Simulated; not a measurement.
# Cr (Im-3m): magnetic orders compared

Which of a few magnetic orders of Cr (Im-3m) is lowest at one geometry?

Method: DFT PBE, scalar-relativistic, plane waves, PAW.

3 further runs of the same task are left out: 3 set aside as unsound or not needed.

### Step 1. The system as given

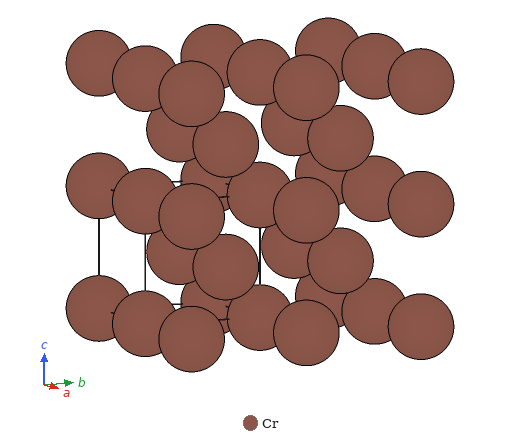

The starting structure, seen slightly off an axis (chromium brown). 2×2×2 cells are drawn. Atoms on the faces are drawn again on the opposite ones. The cell drawn here is the conventional one.

As a file:

```cif
data_structure
_symmetry_space_group_name_H-M 'P 1'
_symmetry_Int_Tables_number 1
_cell_length_a 2.4666
_cell_length_b 2.4666
_cell_length_c 2.4666
_cell_angle_alpha 109.471
_cell_angle_beta 109.471
_cell_angle_gamma 109.471
_cell_volume 11.55
loop_
_atom_site_label
_atom_site_type_symbol
_atom_site_fract_x
_atom_site_fract_y
_atom_site_fract_z
_atom_site_occupancy
Cr1 Cr 0.00000 0.00000 0.00000 1
```

This cell comes from an earlier session at PBE: 11.553 Å³/atom at 0.04 GPa, on a 22×22×22 mesh.

### Step 2. Ferromagnetic, larger cell

The input, input.yaml:

```yaml
crystal:
  lattice:
    - [2.8482214444, 0.0, 0.0]
    - [0.0, 2.8482214444, 0.0]
    - [0.0, 0.0, 2.8482214444]
  atoms:
    - { symbol: Cr, position: [0.0, 0.0, 0.0], spin: 2.0 }
    - { symbol: Cr, position: [0.5, 0.5, 0.5], spin: 2.0 }
basis:
  ecutwfc: 420
  ecutrho_ratio: 4
kpoints:
  mp_grid: { grid: [12, 12, 12] }
hamiltonian:
  xc: pbe
scf:
  occupations: { method: gaussian, width: 0.05 }
  lower_state_search: "off"
output:
  forces: true
  stress: true
  eigenvalues: true
  populations: true
magnetization:
  spin_polarized: true
```

Started as:

```sh
$ dft run input.yaml --threads 2 --pin off --max-ram 5120MiB --backend cpu --events-out ev --progress --plain --runs-dir out
```

Output, shortened:

```text
Warning: RAYON_NUM_THREADS=2 ignored (pool sized by the plan → 2); use --threads N
[...]
Pseudopotentials: kind: paw
Pseudopotential: Cr, paw, valence charge 14, recommended cutoff 420 eV (normal), Cr.paw
Functional definition: PBE
[...]
Crystal: 2 atoms, lattice volume = 23.106 Å³
Basis set: ecut = 420 eV, 461 PW (Γ), exchange–correlation on 40×40×40 points (8 copies of the dense FFT grid, shifted against one another)
Bands: 20, of which v1, the nominal top of the filled ones, is band 14 counted from 1 (13 counted from 0)
Symmetry: 96 space group operations
Space group: Im-3m (ITA 229), of the structure as read, at distance tolerance 2.8e-5 Å
Magnetic group: BNS 229.140 (UNI 1642), of the structure as read, at distance tolerance 2.8e-5 Å
k-points: 84 of 1728
[...]
Starting moments: Σ|m| = 4 μB on 2 of 2 sites
[...]
SCF iter   1: F=—  HF=-6757.381638 eV  |F-HF|=—  |Δ(HF+E_count)|=         —  Δρ=2.74e-1 (↑2.74e-1 ↓8.26e-2)  dr2=1.14e1  dr2_m=5.51e0  M=0.778 μB ∫|m|=0.831 μB  β_m=0.30  ethr=3.10e-3  ⟨swp⟩=3.5  Hψ=11683  notcnv=0
[...]
spin-set hold released at iteration 7 (site moments contracting): the magnetisation degrees of freedom join the quasi-Newton model from the next iteration; the mixer history was flushed
[...]
SCF iter  14: F=-6755.474520 eV  HF=-6755.474520 eV  |F-HF|=1.67e-10  |Δ(HF+E_count)|=   4.17e-8  Δρ=8.16e-7 (↑8.16e-7 ↓5.46e-7)  dr2=2.21e-10  dr2_m=2.66e-11  M=0.000 μB ∫|m|=0.000 μB  ethr=1.51e-11  ⟨swp⟩=1.2  Hψ=9698  notcnv=0
WARN: the starting moments were not kept: the SCF closed with an absolute magnetisation of 8.0e-6 μB, where they sum to 4 μB in size (2 sites). That is at most 0.1 of that sum. Measured as dr2_m measures the in/out step, that magnetisation stands 1.3e-11 eV from none, at or under the [...]
SCF converged after 14 iterations
Magnetization: 0.0000 μB (14.0000 up, 14.0000 down)
Absolute magnetization: 0.0000 μB (∫|ρ↑−ρ↓|, with the PAW one-centre terms)
Spin contamination: 0.0000 ħ² per cell (⟨S²⟩ above its minimum at these occupations)
Per-site moments (μB) at R_I (Å): [(1.4417307538732977e-6, 1.017485752162278), (1.4417307538732977e-6, 1.017485752162278)]
Free energy (F): -6755.474520 eV
[...]
E sigma→0 (E₀):  -6755.473406 eV
Entropy (-TS):   -0.002227 eV (-1.114 meV/atom)
Fermi energy:    19.501028 eV
[...]
--- Forces (eV/Å), atoms counted from 1 ---
  atom   1  Cr     0.00000000     0.00000000     0.00000000
  atom   2  Cr     0.00000000    -0.00000000    -0.00000000
[...]
--- Stress (GPa, compression-positive) ---
       -0.114529      -0.000000       0.000000
        0.000000      -0.114529       0.000000
        0.000000       0.000000      -0.114529
  P = ⅓ Tr σ = -0.1145 GPa (-1.145 kbar)
--- Band table (eV; the first three rows and the last of 168) ---
  k-point 0 ↑: bands = ["-52.4561", "-52.1041", "-23.8671", "-23.8671", "-23.8671", "-23.2337", "-23.2337", "-23.2337", "11.5416", "15.1087", "15.1087", "18.5293", "18.5293", "18.5293", "20.5961", "20.5961", "21.9056", "21.9056", "21.9056", "30.0092"]
[...]
--- Löwdin populations: 2 sites ---
  site symbol       q [e]    m [muB]
     0     Cr     13.9011     0.0000
     1     Cr     13.9011     0.0000
  spilling = 0.007066 (of n_electrons = 28.000000)
```

Wall time 4.2 s (2 threads of Arm Neoverse V2, shared host); peak memory 0.32 GiB.

Read off: volume 11.553 Å³/atom, pressure -0.11 GPa, a metal on this mesh, no moment left.

### Step 3. Antiferromagnetic, propagation vector (1, 1, 1)

Changes to input.yaml since step 2:

```diff
@@ -7,3 +7,3 @@
     - { symbol: Cr, position: [0.0, 0.0, 0.0], spin: 2.0 }
-    - { symbol: Cr, position: [0.5, 0.5, 0.5], spin: 2.0 }
+    - { symbol: Cr, position: [0.5, 0.5, 0.5], spin: -2.0 }
 basis:
```

Started as:

```sh
$ dft run input.yaml --threads 2 --pin off --max-ram 5120MiB --backend cpu --events-out ev --progress --plain --runs-dir out
```

Output, shortened:

```text
Warning: RAYON_NUM_THREADS=2 ignored (pool sized by the plan → 2); use --threads N
[...]
Pseudopotentials: kind: paw
Pseudopotential: Cr, paw, valence charge 14, recommended cutoff 420 eV (normal), Cr.paw
Functional definition: PBE
[...]
Crystal: 2 atoms, lattice volume = 23.106 Å³
Basis set: ecut = 420 eV, 461 PW (Γ), exchange–correlation on 40×40×40 points (8 copies of the dense FFT grid, shifted against one another)
Bands: 20, of which v1, the nominal top of the filled ones, is band 14 counted from 1 (13 counted from 0)
Symmetry: 48 space group operations
Space group: Pm-3m (ITA 221), of the structure as read, at distance tolerance 2.8e-5 Å
Magnetic group: BNS 221.97 (UNI 1599), of the structure as read, at distance tolerance 2.8e-5 Å
k-points: 84 of 1728
[...]
Starting moments: Σ|m| = 4 μB on 2 of 2 sites
[...]
Absolute magnetization: 1.9197 μB (∫|ρ↑−ρ↓|, with the PAW one-centre terms)
Spin contamination: 0.3815 ħ² per cell (⟨S²⟩ above its minimum at these occupations)
Per-site moments (μB) at R_I (Å): [(0.8953174023235735, 1.017485752162278), (-0.8953174023235735, 1.017485752162278)]
Free energy (F): -6755.494730 eV
[...]
E sigma→0 (E₀):  -6755.494242 eV
Entropy (-TS):   -0.000975 eV (-0.487 meV/atom)
Fermi energy:    19.424014 eV
[...]
--- Forces (eV/Å), atoms counted from 1 ---
  atom   1  Cr    -0.00000000     0.00000000    -0.00000000
  atom   2  Cr     0.00000000    -0.00000000     0.00000000
[...]
--- Stress (GPa, compression-positive) ---
        3.680183       0.000000       0.000000
        0.000000       3.680183       0.000000
        0.000000       0.000000       3.680183
  P = ⅓ Tr σ = 3.6802 GPa (36.802 kbar)
--- Band table (eV; the first three rows and the last of 168) ---
[... band rows left out ...]
[...]
--- Löwdin populations: 2 sites ---
  site symbol       q [e]    m [muB]
     0     Cr     13.9016     1.0140
     1     Cr     13.9016    -1.0140
  spilling = 0.007030 (of n_electrons = 28.000000)
```

It took 2.5 s on 2 threads of Arm Neoverse V2, shared host; peak memory 0.32 GiB.

This gives: volume 11.553 Å³/atom, pressure 3.68 GPa, no gap, moments in the atoms' spheres Cr 0.90, -0.90 μB.

In this order, neighbours among magnetic atoms: 0 of 8 parallel, 6 of 6 parallel (shell by shell, nearest first).

### Step 4. Ferromagnetic, larger cell

The input, input.yaml:

```yaml
crystal:
  lattice:
    - [1.4241107222, -1.4241107222, 1.4241107222]
    - [-1.4241107222, 1.4241107222, 1.4241107222]
    - [-2.8482214444, -2.8482214444, 0.0]
  atoms:
    - { symbol: Cr, position: [0.0, 0.0, 0.0], spin: 2.0 }
    - { symbol: Cr, position: [0.5, 0.5, 0.5], spin: 2.0 }
basis:
  ecutwfc: 420
  ecutrho_ratio: 4
kpoints:
  mp_grid: { grid: [14, 14, 8] }
hamiltonian:
  xc: pbe
scf:
  occupations: { method: gaussian, width: 0.05 }
  lower_state_search: "off"
output:
  forces: true
  stress: true
  eigenvalues: true
  populations: true
magnetization:
  spin_polarized: true
```

Started as:

```sh
$ dft run input.yaml --threads 2 --pin off --max-ram 5120MiB --backend cpu --events-out ev --progress --plain --runs-dir out
```

Output, shortened:

```text
Warning: RAYON_NUM_THREADS=2 ignored (pool sized by the plan → 2); use --threads N
[...]
Pseudopotentials: kind: paw
Pseudopotential: Cr, paw, valence charge 14, recommended cutoff 420 eV (normal), Cr.paw
Functional definition: PBE
[...]
Crystal: 2 atoms, lattice volume = 23.106 Å³
Basis set: ecut = 420 eV, 459 PW (Γ), exchange–correlation on 36×36×54 points (8 copies of the dense FFT grid, shifted against one another)
Bands: 20, of which v1, the nominal top of the filled ones, is band 14 counted from 1 (13 counted from 0)
Symmetry: 16 space group operations
Space group: Im-3m (ITA 229), of the structure as read, at distance tolerance 2.8e-5 Å
Magnetic group: BNS 229.140 (UNI 1642), of the structure as read, at distance tolerance 2.8e-5 Å
k-points: 285 of 1568
[...]
Starting moments: Σ|m| = 4 μB on 2 of 2 sites
[...]
SCF iter   1: F=—  HF=-6757.378044 eV  |F-HF|=—  |Δ(HF+E_count)|=         —  Δρ=2.73e-1 (↑2.73e-1 ↓8.18e-2)  dr2=1.13e1  dr2_m=5.43e0  M=0.807 μB ∫|m|=0.858 μB  β_m=0.30  ethr=3.10e-3  ⟨swp⟩=3.6  Hψ=39617  notcnv=0
[...]
WARN: the starting moments were not kept: the SCF closed with an absolute magnetisation of 6.4e-6 μB, where they sum to 4 μB in size (2 sites). That is at most 0.1 of that sum. Measured as dr2_m measures the in/out step, that magnetisation stands 1.0e-11 eV from none, at or under the [...]
SCF converged after 16 iterations
Magnetization: 0.0000 μB (14.0000 up, 14.0000 down)
Absolute magnetization: 0.0000 μB (∫|ρ↑−ρ↓|, with the PAW one-centre terms)
Spin contamination: 0.0000 ħ² per cell (⟨S²⟩ above its minimum at these occupations)
Per-site moments (μB) at R_I (Å): [(9.430654056805386e-7, 1.017485752162278), (9.430654057754233e-7, 1.017485752162278)]
Free energy (F): -6755.467550 eV
[...]
E sigma→0 (E₀):  -6755.466201 eV
Entropy (-TS):   -0.002697 eV (-1.349 meV/atom)
Fermi energy:    19.511666 eV
[...]
--- Forces (eV/Å), atoms counted from 1 ---
  atom   1  Cr    -0.00000000    -0.00000000    -0.00000000
  atom   2  Cr    -0.00000000    -0.00000000     0.00000000
[...]
--- Stress (GPa, compression-positive) ---
        0.199065      -0.256017       0.000000
       -0.256017       0.199065       0.000000
        0.000000       0.000000      -0.578661
  P = ⅓ Tr σ = -0.0602 GPa (-0.602 kbar)
--- Band table (eV; the first three rows and the last of 570) ---
[... band rows left out ...]
[...]
--- Löwdin populations: 2 sites ---
  site symbol       q [e]    m [muB]
     0     Cr     13.9015     0.0000
     1     Cr     13.9015     0.0000
  spilling = 0.007034 (of n_electrons = 28.000000)
```

Wall time 13 s (2 threads of Arm Neoverse V2, shared host); peak memory 0.46 GiB.

In short: volume 11.553 Å³/atom, pressure -0.06 GPa, no gap, no moment left.

### Step 5. Antiferromagnetic, propagation vector (1/2, 1/2, 0)

Changes to input.yaml since step 4:

```diff
@@ -7,3 +7,3 @@
     - { symbol: Cr, position: [0.0, 0.0, 0.0], spin: 2.0 }
-    - { symbol: Cr, position: [0.5, 0.5, 0.5], spin: 2.0 }
+    - { symbol: Cr, position: [0.5, 0.5, 0.5], spin: -2.0 }
 basis:
```

Started as:

```sh
$ dft run input.yaml --threads 2 --pin off --max-ram 5120MiB --backend cpu --events-out ev --progress --plain --runs-dir out
```

Output, shortened:

```text
Warning: RAYON_NUM_THREADS=2 ignored (pool sized by the plan → 2); use --threads N
[...]
Pseudopotentials: kind: paw
Pseudopotential: Cr, paw, valence charge 14, recommended cutoff 420 eV (normal), Cr.paw
Functional definition: PBE
[...]
Crystal: 2 atoms, lattice volume = 23.106 Å³
Basis set: ecut = 420 eV, 459 PW (Γ), exchange–correlation on 36×36×54 points (8 copies of the dense FFT grid, shifted against one another)
Bands: 20, of which v1, the nominal top of the filled ones, is band 14 counted from 1 (13 counted from 0)
Symmetry: 8 space group operations
Space group: Cmmm (ITA 65), of the structure as read, at distance tolerance 2.8e-5 Å
Magnetic group: BNS 65.490 (UNI 588), of the structure as read, at distance tolerance 2.8e-5 Å
k-points: 285 of 1568
[...]
Starting moments: Σ|m| = 4 μB on 2 of 2 sites
Starting magnetic order: antiferromagnet; a translation exchanges its spin sublattices: spin-degenerate at every k-point
[...]
WARN: the starting moments were not kept: the SCF closed with an absolute magnetisation of 9.3e-6 μB, where they sum to 4 μB in size (2 sites). That is at most 0.1 of that sum. Measured as dr2_m measures the in/out step, that magnetisation stands 4.3e-11 eV from none, at or under the [...]
SCF converged after 22 iterations
Magnetization: 0.0000 μB (14.0000 up, 14.0000 down)
Absolute magnetization: 0.0000 μB (∫|ρ↑−ρ↓|, with the PAW one-centre terms)
Spin contamination: 0.0000 ħ² per cell (⟨S²⟩ above its minimum at these occupations)
Per-site moments (μB) at R_I (Å): [(4.2305289324750465e-6, 1.017485752162278), (-3.915526176219848e-6, 1.017485752162278)]
Free energy (F): -6755.467550 eV
[...]
E sigma→0 (E₀):  -6755.466201 eV
Entropy (-TS):   -0.002697 eV (-1.349 meV/atom)
Fermi energy:    19.511664 eV
[...]
--- Forces (eV/Å), atoms counted from 1 ---
  atom   1  Cr     0.00000000     0.00000000     0.00000000
  atom   2  Cr    -0.00000000    -0.00000000    -0.00000000
[...]
--- Stress (GPa, compression-positive) ---
        0.199037      -0.256016       0.000000
       -0.256016       0.199037       0.000000
        0.000000       0.000000      -0.578672
  P = ⅓ Tr σ = -0.0602 GPa (-0.602 kbar)
--- Band table (eV; the first three rows and the last of 570) ---
[... band rows left out ...]
[...]
--- Löwdin populations: 2 sites ---
  site symbol       q [e]    m [muB]
     0     Cr     13.9015     0.0000
     1     Cr     13.9015    -0.0000
  spilling = 0.007034 (of n_electrons = 28.000000)
```

Wall time 17 s (2 threads of Arm Neoverse V2, shared host); peak memory 0.47 GiB.

Result: volume 11.553 Å³/atom, pressure -0.06 GPa, a metal on this mesh, no moment left.

In this order, neighbours among magnetic atoms: 4 of 8 parallel, 2 of 6 parallel (shell by shell, nearest first).

### Step 6. Comparison

Orders of one name are numbered as they were run above.

```
                                              order  above the lowest (meV/atom)  largest moment (μB)  pressure (GPa)  gap on the mesh (eV)  order kept
                                      ferromagnetic                         10.4                 0.00             0.0                  0.00          no
    antiferromagnetic, propagation vector (1, 1, 1)                          0.0                 0.90             3.7                  0.00         yes
antiferromagnetic, propagation vector (1/2, 1/2, 0)                         10.4                 0.00            -0.1                  0.00          no
```

The first row is the run of the earlier session that started with parallel moments (-3377.7344 eV/atom). A larger cell is measured against the parallel state in that same cell where that was run, so that mesh errors cancel.

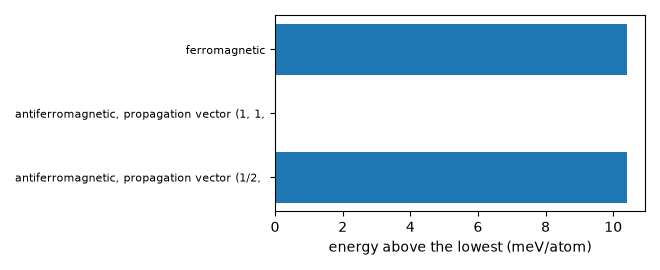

Energy of each order.

The work goes on in this order: antiferromagnetic, propagation vector (1, 1, 1), the lowest.

(Part 1 of 2 ends here.)
